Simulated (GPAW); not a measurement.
# Bands of PtS₂ along high-symmetry lines

PtS₂ in the trigonal space group P3̄m1; a = 3.549 Å and c = 5.597 Å. The plot shows bands computed with PBE in GPAW (a plane-wave cutoff of 450 eV). Dots are the computed points. Zero is the top of the valence band.

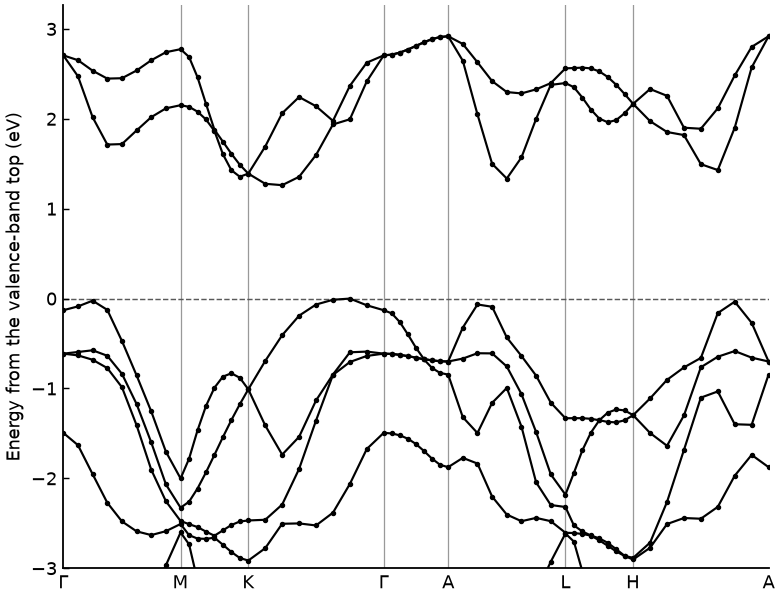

## Exercises

1. Where on the path is the highest filled state?
2. Where does the lowest empty state lie?
3. Is the gap on this path direct, and how large is it?

## Answers

1. Between Γ and K (about 25 % of the way from Γ).
2. Between K and Γ (about 25 % of the way from K).
3. Indirect, 1.26 eV; the smallest vertical gap is 1.55 eV.

Gaps from PBE tend to fall short of measured ones, often by a third or more. The run leaves out spin–orbit coupling, which for Pt splits and shifts bands noticeably.

Measured cost of this study's runs, whether or not they are used above (GPAW, PBE, PtS2, 3 atoms, cutoff 450 eV), all on 4 MPI ranks of Arm Neoverse V1, shared host:

| run | k-mesh | wall time |
| --- | --- | --- |
| SCF | 6×6×4 | 7 s |
| bands | – | 13 s |

Each time is that of one step. Some steps read the files of earlier runs, which need not all be listed here.
